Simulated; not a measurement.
## Charge state −1 of V_C-V_C in C (Fd-3m)

How does the lattice of C (Fd-3m) respond to V_C-V_C at charge −1, and which states lie at the filling edge? The model is a cell of 128 host atoms with 2 C taken out.

Program: an electronic-structure code. Level of theory: plane-wave PAW DFT, PBEsol; relaxation and single points of a defect supercell at fixed charge in a uniform background. Results are calculated unless marked as measured.

## 1. The starting structure

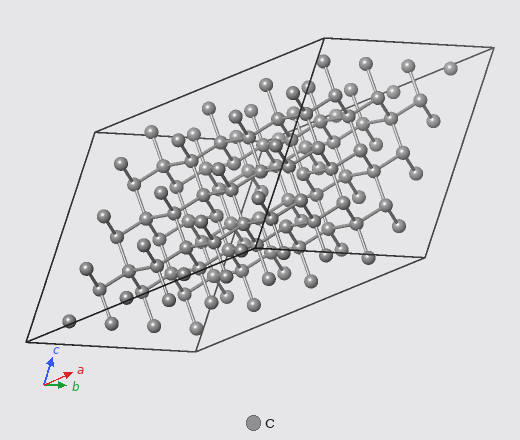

Start, viewed from a free direction; carbon grey. Bonds to atoms that aren't drawn are left out.

The cell holds 126 atoms: 126 C. Cell: a = 10.052 Å, b = 10.052 Å, c = 10.052 Å, α = 60.0°, β = 60.0°, γ = 60.0°. It derives from C (space group Fd-3m). Nearest the centre at fractional (0.406, 0.531, 0.531): C54 at 1.94 Å, C53 at 1.94 Å, C84 at 1.94 Å, C83 at 1.94 Å, C77 at 1.94 Å, C60 at 1.94 Å, C76 at 2.63 Å, C55 at 2.63 Å. The cell carries charge −1.

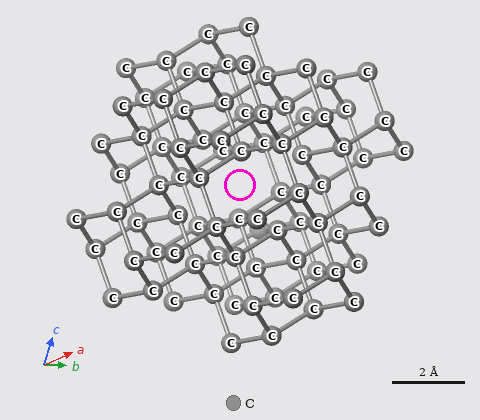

The atoms within 5 Å of the centre. A ring marks the centre wherever it is empty.

The host's dielectric constants go in as inputs: 5.87 for the electrons alone, 5.87 with the ions, from a response run on this crystal (DFPT, PBEsol) at that run's own cell.

The cell's shortest repeat is 10.1 Å.

Spin is on, and the cell's moment is fixed at 1 μB.

## 2. Relaxation, PBEsol

Random displacements of about 0.05 Å break the site symmetry at the start, so that the relaxation can reach a distorted minimum if there is one. Forces are taken at one point at (¼, ¼, ¼). The cell holds 1 electron more than the neutral one, with a uniform background that keeps it neutral on the whole. The electron count is odd, so at least one spin is unpaired; this run locks the moment at 1 μB.

Contents of qm1_M1.relax/input.yaml:

```yaml
crystal:
  lattice:
    - [0.0, 7.10752372, 7.10752372]
    - [7.10752372, 0.0, 7.10752372]
    - [7.10752372, 7.10752372, 0.0]
  atoms:
    - { symbol: C, position: [0.0, 0.0, 0.0] }
    - { symbol: C, position: [0.0625, 0.0625, 0.0625] }
[... 19 atom lines left out ...]
    - { symbol: C, position: [0.0625, 0.5625, 0.5625] }
    - { symbol: C, position: [0.0, 0.5, 0.75] }
    - { symbol: C, position: [0.0625, 0.5625, 0.8125] }
[... 4 atom lines left out ...]
    - { symbol: C, position: [0.0, 0.75, 0.5] }
    - { symbol: C, position: [0.0625, 0.8125, 0.5625] }
    - { symbol: C, position: [0.0, 0.75, 0.75] }
[... 3 atom lines left out ...]
    - { symbol: C, position: [0.25, 0.0, 0.25] }
[... 1 atom line left out ...]
    - { symbol: C, position: [0.25, 0.0, 0.5] }
[... 3 atom lines left out ...]
    - { symbol: C, position: [0.25, 0.25, 0.0] }
[... 3 atom lines left out ...]
    - { symbol: C, position: [0.25, 0.25, 0.5] }
    - { symbol: C, position: [0.3125, 0.3125, 0.5625] }
    - { symbol: C, position: [0.25, 0.25, 0.75] }
    - { symbol: C, position: [0.3125, 0.3125, 0.8125] }
    - { symbol: C, position: [0.25, 0.5, 0.0] }
[... 2 atom lines left out ...]
    - { symbol: C, position: [0.3125, 0.5625, 0.3125] }
    - { symbol: C, position: [0.25, 0.5, 0.5] }
    - { symbol: C, position: [0.25, 0.5, 0.75] }
    - { symbol: C, position: [0.3125, 0.5625, 0.8125] }
[... 2 atom lines left out ...]
    - { symbol: C, position: [0.25, 0.75, 0.25] }
    - { symbol: C, position: [0.3125, 0.8125, 0.3125] }
    - { symbol: C, position: [0.25, 0.75, 0.5] }
    - { symbol: C, position: [0.3125, 0.8125, 0.5625] }
    - { symbol: C, position: [0.25, 0.75, 0.75] }
[... 8 atom lines left out ...]
    - { symbol: C, position: [0.5625, 0.0625, 0.8125] }
[... 3 atom lines left out ...]
    - { symbol: C, position: [0.5625, 0.3125, 0.3125] }
    - { symbol: C, position: [0.5, 0.25, 0.5] }
    - { symbol: C, position: [0.5625, 0.3125, 0.5625] }
    - { symbol: C, position: [0.5, 0.25, 0.75] }
    - { symbol: C, position: [0.5625, 0.3125, 0.8125] }
[... 2 atom lines left out ...]
    - { symbol: C, position: [0.5, 0.5, 0.25] }
    - { symbol: C, position: [0.5625, 0.5625, 0.3125] }
    - { symbol: C, position: [0.5625, 0.5625, 0.5625] }
    - { symbol: C, position: [0.5, 0.5, 0.75] }
    - { symbol: C, position: [0.5625, 0.5625, 0.8125] }
[... 2 atom lines left out ...]
    - { symbol: C, position: [0.5, 0.75, 0.25] }
    - { symbol: C, position: [0.5625, 0.8125, 0.3125] }
    - { symbol: C, position: [0.5, 0.75, 0.5] }
    - { symbol: C, position: [0.5625, 0.8125, 0.5625] }
[... 12 atom lines left out ...]
    - { symbol: C, position: [0.75, 0.25, 0.25] }
    - { symbol: C, position: [0.8125, 0.3125, 0.3125] }
    - { symbol: C, position: [0.75, 0.25, 0.5] }
    - { symbol: C, position: [0.8125, 0.3125, 0.5625] }
[... 4 atom lines left out ...]
    - { symbol: C, position: [0.75, 0.5, 0.25] }
    - { symbol: C, position: [0.8125, 0.5625, 0.3125] }
    - { symbol: C, position: [0.75, 0.5, 0.5] }
[... 10 atom lines left out ...]
    - { symbol: C, position: [0.8125, 0.8125, 0.8125] }
  host:
    repeats: [4, 4, 4]
    atoms:
      - { symbol: C, position: [0.0, 0.0, 0.0] }
      - { symbol: C, position: [0.25, 0.25, 0.25] }
total_charge: -1
basis:
  ecutwfc: 420
  xc_grid: 2
hamiltonian:
  xc: pbesol
  pseudopotentials: { kind: paw, paw: { folder: soft_1 }, xc_functional: pbe }
kpoints:
  mp_grid: { grid: [1, 1, 1], shift: [0.25, 0.25, 0.25] }
magnetization:
  spin_polarized: true
  initial_magnetization: 1
  spin_locking: { lock_magnetization: hard }
scf:
  occupations: { method: fixed }
  max_iter: 100
output:
  forces: true
  charged_corrections:
    epsilon: 5.87
    static_epsilon: 5.87
    defect_position: [0.40625, 0.53125, 0.53125]
relax:
  f_tol: 0.02
  max_steps: 80
  random_displacement: { amplitude: 0.05, seed: 6579 }
checkpoint:
  write: "../qm1_M1.relax.run"
  compress: false
  write_wavefunctions: true
  write_every: 100000
```

Command:

```sh
> dft run input.yaml --threads 4 --pin off --max-ram 15073MiB --backend cpu --events-out ev --progress --plain --runs-dir out
```

Numbers of over 12 decimals in the logs are rounded to 6 here.

Log:

```text
[... repeated set-up lines and file paths are left out, and long positions are rounded to six places ...]
Engine: dft, aarch64-unknown-linux-gnu
Pseudopotentials: kind: paw
Pseudopotential: C, paw, valence charge 4, recommended cutoff 420 eV (normal), soft_1/C.paw
Functional definition: PBEsol
  exchange = pbesol_x
  correlation = pbesol_c
Crystal: 126 atoms, lattice volume = 718.100 Å³
Basis set: ecut = 420 eV, 14163 PW (Γ), exchange–correlation on 144×144×144 points (8 copies of the dense FFT grid, shifted against one another)
Bands: 379, of which v1, the nominal top of the filled ones, is band 253 counted from 1 (252 counted from 0)
Symmetry: 1 space group operations
k-points: 1
Non-local potential: C, projectors of the file, l = 0: 2, l = 1: 2, l = 2: 1
PAW form: soft (Blöchl's): semilocal exchange-correlation on the pseudo side does not see the compensation charge
PAW frozen core: C, regenerated for the run's functional, and the local potential with it (the file was generated under x = pbe(κ = 0.804, μ = 0.219515), c = pbe(β = 0.066725))
PAW one-centre angular grid: C, 110 points (default); XC on 64 Gauss nodes
Initial density: superposition of atomic densities (chi_scale 0.1, normalization cell)
Starting moments: Σ|m| = 1 μB on 126 of 126 sites
Initial wavefunctions: pseudopotential atomic-orbital guess
Functional: x = pbesol(κ = 0.804, μ = 0.123457), c = pbesol(β = 0.046)
SCF iter   1: F=—  HF=-31081.972605 eV  |F-HF|=—  |Δ(HF+E_count)|=         —  Δρ=6.89e-2 (↑6.87e-2 ↓6.89e-2)  dr2=9.47e1  dr2_m=1.05e-1  M=1.000 μB ∫|m|=1.002 μB  β_m=0.30  ethr=3.10e-3  ⟨swp⟩=5.0  Hψ=2561  notcnv=0  defer=248
preconditioner: auto → Resta (q_TF=auto, 2.573 Å⁻¹)  ε∞=4.3  [insulator: Δε(μ)=0.173 eV  Ē_g=17.072 eV  n_scr=180 (ndim 8)  ℏωp=31.1 eV  f_vac=0.000  ε∞_Penn≈4.3]
spin=Collinear: Resta preconditioning applied to the charge; magnetization (m = ρ↑ − ρ↓) channel mixes plain (no charge-response kernel on spin).
SCF iter   2: F=—  HF=-31064.925874 eV  |F-HF|=—  |Δ(HF+E_count)|=    1.70e1  Δρ=5.00e-2 (↑4.98e-2 ↓5.00e-2)  dr2=5.05e1  dr2_m=5.60e-2  M=1.000 μB ∫|m|=1.012 μB  β_m=0.65  ethr=3.10e-3  ⟨swp⟩=3.0  Hψ=1284  notcnv=0  defer=248
SCF iter   3: F=—  HF=-31047.061163 eV  |F-HF|=—  |Δ(HF+E_count)|=    1.79e1  Δρ=1.56e-2 (↑1.56e-2 ↓1.46e-2)  dr2=1.23e1  dr2_m=8.53e-2  M=1.000 μB ∫|m|=1.115 μB  β_m=0.50  ethr=3.10e-3  ⟨swp⟩=3.0  Hψ=1047  notcnv=0  defer=248
SCF iter   4: F=—  HF=-31045.496062 eV  |F-HF|=—  |Δ(HF+E_count)|=    1.57e0  Δρ=4.88e-3 (↑4.56e-3 ↓4.88e-3)  dr2=5.72e-1  dr2_m=9.13e-3  M=1.000 μB ∫|m|=1.123 μB  β_m=0.74  ethr=2.44e-3  ⟨swp⟩=3.0  Hψ=795  notcnv=0  defer=242
SCF iter   5: F=—  HF=-31045.643855 eV  |F-HF|=—  |Δ(HF+E_count)|=   1.48e-1  Δρ=4.73e-3 (↑3.21e-3 ↓4.73e-3)  dr2=6.48e-1  dr2_m=1.55e-2  M=1.000 μB ∫|m|=1.115 μB  β_m=0.74  ethr=1.13e-4  ⟨swp⟩=3.0  Hψ=819  notcnv=0  defer=249
SCF iter   6: F=—  HF=-31045.614341 eV  |F-HF|=—  |Δ(HF+E_count)|=   2.95e-2  Δρ=1.79e-3 (↑1.59e-3 ↓1.79e-3)  dr2=1.40e-1  dr2_m=2.13e-3  M=1.000 μB ∫|m|=1.142 μB  β_m=0.66  ethr=1.13e-4  ⟨swp⟩=3.0  Hψ=564  notcnv=0  defer=249
SCF iter   7: F=—  HF=-31045.611505 eV  |F-HF|=—  |Δ(HF+E_count)|=   2.84e-3  Δρ=1.28e-3 (↑1.28e-3 ↓7.57e-4)  dr2=5.44e-2  dr2_m=1.28e-3  M=1.000 μB ∫|m|=1.154 μB  β_m=0.55  ethr=2.77e-5  ⟨swp⟩=3.0  Hψ=604  notcnv=0  defer=249
SCF iter   8: F=—  HF=-31045.608770 eV  |F-HF|=—  |Δ(HF+E_count)|=   2.74e-3  Δρ=7.21e-4 (↑7.21e-4 ↓2.87e-4)  dr2=1.03e-2  dr2_m=8.84e-4  M=1.000 μB ∫|m|=1.168 μB  β_m=0.78  ethr=1.08e-5  ⟨swp⟩=2.5  Hψ=530  notcnv=0  defer=249
SCF iter   9: F=—  HF=-31045.609398 eV  |F-HF|=—  |Δ(HF+E_count)|=   6.28e-4  Δρ=4.01e-4 (↑3.04e-4 ↓4.01e-4)  dr2=1.28e-3  dr2_m=6.64e-4  M=1.000 μB ∫|m|=1.200 μB  β_m=0.89  ethr=2.05e-6  ⟨swp⟩=2.5  Hψ=566  notcnv=0  defer=239
SCF iter  10: F=—  HF=-31045.610990 eV  |F-HF|=—  |Δ(HF+E_count)|=   1.59e-3  Δρ=4.23e-4 (↑4.23e-4 ↓3.80e-4)  dr2=1.08e-3  dr2_m=9.20e-4  M=1.000 μB ∫|m|=1.280 μB  β_m=0.94  ethr=2.53e-7  ⟨swp⟩=3.0  Hψ=1256  notcnv=0  defer=237
SCF iter  11: F=—  HF=-31045.613447 eV  |F-HF|=—  |Δ(HF+E_count)|=   2.46e-3  Δρ=5.09e-4 (↑4.46e-4 ↓5.09e-4)  dr2=1.36e-3  dr2_m=1.33e-3  M=1.000 μB ∫|m|=1.357 μB  β_m=0.58  ethr=2.14e-7  ⟨swp⟩=3.0  Hψ=1025  notcnv=0  defer=238
SCF iter  12: F=-31045.620817 eV  HF=-31045.619822 eV  |F-HF|=9.95e-4  |Δ(HF+E_count)|=   6.37e-3  Δρ=5.34e-4 (↑4.88e-4 ↓5.34e-4)  dr2=6.10e-4  dr2_m=1.64e-3  M=1.000 μB ∫|m|=1.557 μB  β_m=0.51  ethr=2.14e-7  ⟨swp⟩=4.0  Hψ=1096  notcnv=0  defer=249
SCF iter  13: F=-31045.628279 eV  HF=-31045.628228 eV  |F-HF|=5.10e-5  |Δ(HF+E_count)|=   8.41e-3  Δρ=4.77e-4 (↑4.45e-4 ↓4.77e-4)  dr2=1.29e-3  dr2_m=1.23e-3  M=1.000 μB ∫|m|=1.856 μB  β_m=0.99  ethr=1.21e-7  ⟨swp⟩=4.0  Hψ=1395  notcnv=0  defer=249
SCF iter  14: F=-31045.627641 eV  HF=-31045.627136 eV  |F-HF|=5.05e-4  |Δ(HF+E_count)|=   1.09e-3  Δρ=4.99e-4 (↑4.21e-4 ↓4.99e-4)  dr2=8.24e-4  dr2_m=1.28e-3  M=1.000 μB ∫|m|=1.797 μB  β_m=0.49  ethr=1.21e-7  ⟨swp⟩=3.5  Hψ=1062  notcnv=0  defer=249
SCF iter  15: F=-31045.633003 eV  HF=-31045.633243 eV  |F-HF|=2.40e-4  |Δ(HF+E_count)|=   6.11e-3  Δρ=2.45e-4 (↑1.80e-4 ↓2.45e-4)  dr2=5.28e-4  dr2_m=2.28e-4  M=1.000 μB ∫|m|=2.131 μB  β_m=0.89  ethr=1.21e-7  ⟨swp⟩=4.0  Hψ=1441  notcnv=0  defer=249
SCF iter  16: F=-31045.631921 eV  HF=-31045.631874 eV  |F-HF|=4.68e-5  |Δ(HF+E_count)|=   1.37e-3  Δρ=3.28e-4 (↑1.86e-4 ↓3.28e-4)  dr2=3.95e-4  dr2_m=4.20e-4  M=1.000 μB ∫|m|=1.997 μB  β_m=0.89  ethr=1.05e-7  ⟨swp⟩=3.5  Hψ=1326  notcnv=0  defer=249  recentre
SCF iter  17: F=-31045.632777 eV  HF=-31045.633597 eV  |F-HF|=8.20e-4  |Δ(HF+E_count)|=   1.72e-3  Δρ=2.03e-4 (↑1.45e-4 ↓2.03e-4)  dr2=1.02e-3  dr2_m=9.44e-5  M=1.000 μB ∫|m|=2.205 μB  β_m=0.75  ethr=7.83e-8  ⟨swp⟩=4.0  Hψ=1299  notcnv=0  defer=249
SCF iter  18: F=-31045.633576 eV  HF=-31045.633649 eV  |F-HF|=7.32e-5  |Δ(HF+E_count)|=   5.20e-5  Δρ=1.59e-4 (↑6.49e-5 ↓1.59e-4)  dr2=1.64e-4  dr2_m=7.07e-5  M=1.000 μB ∫|m|=2.188 μB  β_m=0.88  ethr=7.83e-8  ⟨swp⟩=3.0  Hψ=816  notcnv=0  defer=249
SCF iter  19: F=-31045.633704 eV  HF=-31045.633724 eV  |F-HF|=1.98e-5  |Δ(HF+E_count)|=   7.54e-5  Δρ=6.50e-5 (↑6.50e-5 ↓5.89e-5)  dr2=4.43e-5  dr2_m=1.96e-5  M=1.000 μB ∫|m|=2.156 μB  β_m=0.80  ethr=3.25e-8  ⟨swp⟩=3.0  Hψ=1056  notcnv=0  defer=249
SCF iter  20: F=-31045.633769 eV  HF=-31045.633771 eV  |F-HF|=1.66e-6  |Δ(HF+E_count)|=   4.69e-5  Δρ=2.52e-5 (↑1.77e-5 ↓2.52e-5)  dr2=4.90e-6  dr2_m=2.37e-6  M=1.000 μB ∫|m|=2.174 μB  β_m=0.90  ethr=1.98e-9  ⟨swp⟩=2.0  Hψ=2342  notcnv=0
[...]
relax step   2: F+E_penalty+E_count = -31051.37595922 eV  Δ(F+E_penalty+E_count) = -5.742e0 eV  max|allowed force component| = 1.929e0 eV/Å  Δτ_max = 0.0816 Å  (10 SCF iters, dr2 threshold 1.00e-4 eV, accepted)
relax step   3: F+E_penalty+E_count = -31052.74025135 eV  Δ(F+E_penalty+E_count) = -1.364e0 eV  max|allowed force component| = 2.553e-1 eV/Å  Δτ_max = 0.0498 Å  (11 SCF iters, dr2 threshold 1.00e-4 eV, accepted)
relax step   4: F+E_penalty+E_count = -31052.75223338 eV  Δ(F+E_penalty+E_count) = -1.198e-2 eV  max|allowed force component| = 2.091e-1 eV/Å  Δτ_max = 0.0314 Å  (11 SCF iters, dr2 threshold 4.07e-6 eV, accepted)
relax step   5: F+E_penalty+E_count = -31052.75419679 eV  Δ(F+E_penalty+E_count) = -1.963e-3 eV  max|allowed force component| = 1.926e-1 eV/Å  Δτ_max = 0.0176 Å  (9 SCF iters, dr2 threshold 2.73e-6 eV, accepted)
relax step   6: F+E_penalty+E_count = -31052.76216677 eV  Δ(F+E_penalty+E_count) = -7.970e-3 eV  max|allowed force component| = 6.543e-3 eV/Å  Δτ_max = 0.0084 Å  (5 SCF iters, dr2 threshold 2.49e-5 eV, accepted)
iter 1 solved again at ethr=4.73e-10 eV; its pass at ethr=3.10e-3 eV (dr2=2.39e-6 eV) is discarded
SCF iter   1: F=—  HF=-31052.762168 eV  |F-HF|=—  |Δ(HF+E_count)|=         —  Δρ=1.17e-5 (↑1.17e-5 ↓9.92e-6)  dr2=2.39e-6  dr2_m=3.02e-7  M=1.000 μB ∫|m|=2.382 μB  β_m=0.30  ethr=4.73e-10  ⟨swp⟩=1.0  Hψ=1698  notcnv=0  defer=237
SCF iter   2: F=—  HF=-31052.762168 eV  |F-HF|=—  |Δ(HF+E_count)|=   4.89e-8  Δρ=8.74e-6 (↑8.25e-6 ↓8.74e-6)  dr2=1.03e-6  dr2_m=2.10e-7  M=1.000 μB ∫|m|=2.382 μB  β_m=0.63  ethr=4.73e-10  ⟨swp⟩=2.0  Hψ=527  notcnv=0  defer=237
SCF iter   3: F=—  HF=-31052.762168 eV  |F-HF|=—  |Δ(HF+E_count)|=   3.71e-7  Δρ=6.71e-6 (↑6.71e-6 ↓2.33e-6)  dr2=8.42e-7  dr2_m=7.72e-8  M=1.000 μB ∫|m|=2.383 μB  β_m=0.57  ethr=2.04e-10  ⟨swp⟩=3.0  Hψ=1055  notcnv=0  defer=237
iter 4 did not close the SCF: its close was put off for a magnetic moment that had not settled (scf_convergence_deferred on its scf_iter line)
SCF iter   4: F=-31052.762168 eV  HF=-31052.762168 eV  |F-HF|=9.82e-10  |Δ(HF+E_count)|=  7.35e-10  Δρ=1.83e-6 (↑1.83e-6 ↓1.71e-6)  dr2=2.42e-8  dr2_m=1.66e-8  M=1.000 μB ∫|m|=2.383 μB  β_m=0.62  ethr=1.98e-11  ⟨swp⟩=2.0  Hψ=2169  notcnv=0
iter 5 did not close the SCF: its close was put off for a magnetic moment that had not settled (scf_convergence_deferred on its scf_iter line)
SCF iter   5: F=-31052.762168 eV  HF=-31052.762168 eV  |F-HF|=2.04e-10  |Δ(HF+E_count)|=   2.09e-8  Δρ=1.27e-6 (↑1.27e-6 ↓1.16e-6)  dr2=1.03e-8  dr2_m=7.92e-9  M=1.000 μB ∫|m|=2.383 μB  β_m=0.81  ethr=4.80e-12  ⟨swp⟩=1.0  Hψ=1774  notcnv=0
SCF iter   6: F=-31052.762168 eV  HF=-31052.762168 eV  |F-HF|=3.22e-9  |Δ(HF+E_count)|=   1.28e-8  Δρ=6.69e-7 (↑6.69e-7 ↓4.20e-7)  dr2=5.41e-9  dr2_m=1.41e-9  M=1.000 μB ∫|m|=2.383 μB  ethr=2.04e-12  ⟨swp⟩=1.0  Hψ=1787  notcnv=0
SCF 7 converged in 6 iterations: F = -31052.762168 eV  dr2 = 5.41e-9
relax step   7: F+E_penalty+E_count = -31052.76216800 eV  Δ(F+E_penalty+E_count) = -1.237e-6 eV  max|allowed force component| = 6.427e-3 eV/Å  Δτ_max = 0.0000 Å  (6 SCF iters, accepted)
NSCF: frozen V_eff on 1 k-points
the band table was solved once a step of the walk had ended and its energy, with any forces and stress, was formed, with the checks that follow a solve (3707 applications of the Hamiltonian). They found nothing against the state; [...]
SCF converged after 6 iterations
Stability checked in part: among states of this total moment the steps that led to this state did not find it unstable. No probe was made; neither looks for a lower state of another moment (fixed_total_moment; see scf.lower_state_search)
Magnetization: 1.0000 μB (253.0000 up, 252.0000 down)
Absolute magnetization: 2.3875 μB (∫|ρ↑−ρ↓|, with the PAW one-centre terms)
Spin contamination: 0.5617 ħ² per cell (⟨S²⟩ above its minimum at these occupations)
Per-site moments (μB) at R_I (Å): [(-0.00025549, 0.634803), (0.000551846, 0.634579), (-0.000662868, 0.634711), [... 123 left out ...]
Free energy (F): -31052.762168 eV
Harris-Foulkes:  -31052.762168 eV  (|F-HF|=3.22e-9)
Internal energy: -31052.762168 eV  (E = F + TS)
E sigma→0 (E₀):  -31052.762168 eV
Fermi energy:    14.607154 (↑ 14.571403, ↓ 14.607154) eV
--- Per-component energies (eV) ---
  E_band       = 2122.009184
  E_kinetic    = 11357.608268
  E_local      = -7479.654043  (includes V_loc(G=0)·N_el)
  E_nonlocal   = 2900.148929
  E_hartree    = 1872.698872
  E_xc         = -5984.941762
  E_vxc        = -7414.959792  (∫ρ·V_xc dr)
  E_paw        = -12107.944264  (= ΣΔE_a)
  E_vpaw       = -986.533460  (= ΣTr[D̂ρ^β])
  E_aug_tail   = 0.002563  (compensation charges beyond the density's cutoff)
  E_ewald      = -21613.339393
  E_core_change = 2.658661  (= ΣΔE_core)
  E_smearing   = -0.000000  (= −TS)
  E_closure    = -0.000000  (closes the sum)
  E_deformation_potential = -21.467516  (in the stress; not in F)
  Σ components = -31052.762168   (vs F -31052.762168, Δ=0.00e0)
--- Forces (eV/Å), atoms counted from 1 ---
  atom   1  C     -0.00009597    -0.00096185     0.00045578
  atom   2  C     -0.00036848    -0.00049533    -0.00113468
  [... 50 atoms left out ...]
  atom  53  C      0.00010289     0.00263102    -0.00199402
  atom  54  C      0.00181437     0.00359576    -0.00216115
  [... 5 atoms left out ...]
  atom  60  C      0.00536993    -0.00011623     0.00384939
  [... 16 atoms left out ...]
  atom  77  C     -0.00245828    -0.00179808    -0.00380459
  atom  78  C     -0.00172957     0.00218061     0.00349080
  [... 4 atoms left out ...]
  atom  83  C     -0.00229676    -0.00175270    -0.00113470
  atom  84  C     -0.00003435    -0.00384672     0.00073247
  atom  85  C      0.00020982     0.00080156     0.00078559
  [... 3 atoms left out ...]
  atom  89  C      0.00262305     0.00559496     0.00044251
  [... 1 atom left out ...]
  atom  91  C      0.00283031     0.00446368    -0.00002123
  [... 35 atoms left out ...]
  max |Σ_I F_I| component: 1.51e-5 eV/Å
--- Charged-cell corrections in eV (Makov–Payne, q = -1.000 e, ε = 5.870) ---
  F (periodic)     = -31052.762168  (uncorrected; the corrections below are reported, never added to it)
  E_corr1          = +0.395605  (monopole, q²α_M/2εL)
  F Makov-Payne    = -31052.366563  (F + E_corr1; no measured alignment; for a localised charge, not one spread in a band: unchecked)
  no potential alignment in this run, which stands beside a crystal: run the host's input off dft write-host-input, and read the two finished runs by dft place-levels (neither reads a slab, a wire or a sheet, whose cell leaves a vacuum)
--- Band table (eV) ---
  k-point 0 ↑: bands = ["-8.3467", "-7.4850", "-6.9438", "-6.9302", [... 371 left out ...] "24.0050", "24.0371", "24.0559", "24.1326"]
  k-point 0 ↓: bands = ["-8.3414", "-7.4789", "-6.9355", "-6.9254", [... 371 left out ...] "24.0122", "24.0495", "24.0661", "24.1418"]
--- Relaxed structure (7 steps of the walk, 7 accepted, 0 SCFs on fresh bases) ---
  F+E_penalty+E_count = -31052.76216800 eV   max|allowed force component| = 6.427e-3 eV/Å
  atoms:
    - { symbol: C, position: [2.8982298874195254e-5, 2.3782180088557596e-6, 0.000117] }
    - { symbol: C, position: [0.062752, 0.062521, 0.062627] }
    [... 50 atoms left out ...]
    - { symbol: C, position: [0.246751, 0.495391, 0.495464] }
    - { symbol: C, position: [0.246329, 0.500103, 0.758252] }
    [... 5 atoms left out ...]
    - { symbol: C, position: [0.246328, 0.758126, 0.500203] }
    [... 16 atoms left out ...]
    - { symbol: C, position: [0.566200, 0.303748, 0.563462] }
    - { symbol: C, position: [0.499773, 0.253848, 0.746376] }
    [... 4 atoms left out ...]
    - { symbol: C, position: [0.566197, 0.563351, 0.303845] }
    - { symbol: C, position: [0.565553, 0.566410, 0.566547] }
    - { symbol: C, position: [0.499796, 0.500874, 0.748212] }
    [... 3 atoms left out ...]
    - { symbol: C, position: [0.499777, 0.746263, 0.253942] }
    [... 1 atom left out ...]
    - { symbol: C, position: [0.499795, 0.748086, 0.500980] }
    [... 35 atoms left out ...]
```

The job ended after 4.2 min (4 threads of Arm Neoverse V2, shared host; peak memory 3.2 GiB).

(Part 1 of 2 ends here.)

[Logs are printed without paths, hosts, clocks, repeated set-up lines and the standing remarks that a program may print on its own settings, such as how far it seeks lower states.]

[Hosts, paths, dates, database ids (printed as entryN), source tags and the programs' standing remarks are cut or masked in the printed files.]

[A defect's name tells the site on which it was built; relaxed atoms can leave that site.]

[For some hosts the program warned that the k-mesh of the response run may be too coarse for force constants and the static dielectric constant; such warnings are not shown here.]
